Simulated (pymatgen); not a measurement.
# Powder pattern of GdB₄

GdB₄ is tetragonal, space group P4/mbm (No. 127). What is shown is a simulation from the crystal structure: neutrons of 2.0775 Å, from 10° to 70°, kinematic theory, B factors of 0.5 to 0.9 Å². Lines under 1 % of the strongest are left out.

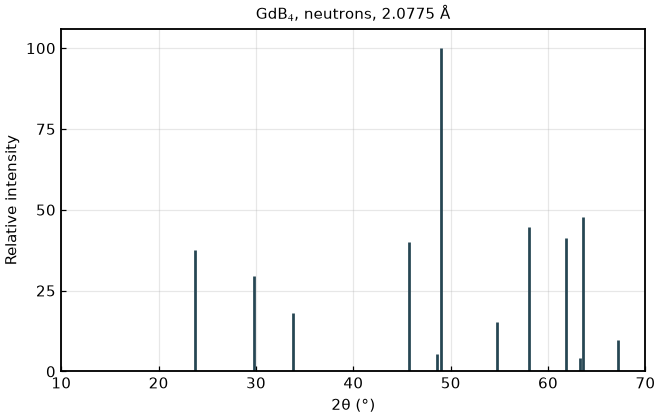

**Which spacing of lattice planes gives the strongest line?** d = λ / (2 sin θ) = 2.0775 / (2 × sin 24.490°) = 2.506 Å; the planes are (211).

**Where would the line at 45.68° stand with neutrons of 1.15 Å?** The spacing stays at 2.676 Å, so sin θ = 1.15 / (2 × 2.676) = 0.2149 and 2θ = 24.8°.

**(110) stands at 23.75° and (002) at 61.81°. What are a and c of this tetragonal cell?** (110) gives a = d√(h² + k²) = 5.047 × 1.414 = 7.14 Å; (002) gives c = 2d = 2 × 2.022 = 4.04 Å.

Measured cost: 1.2 s on 1 thread of Arm Neoverse V2, shared host (pymatgen, neutron powder pattern, GdB4).
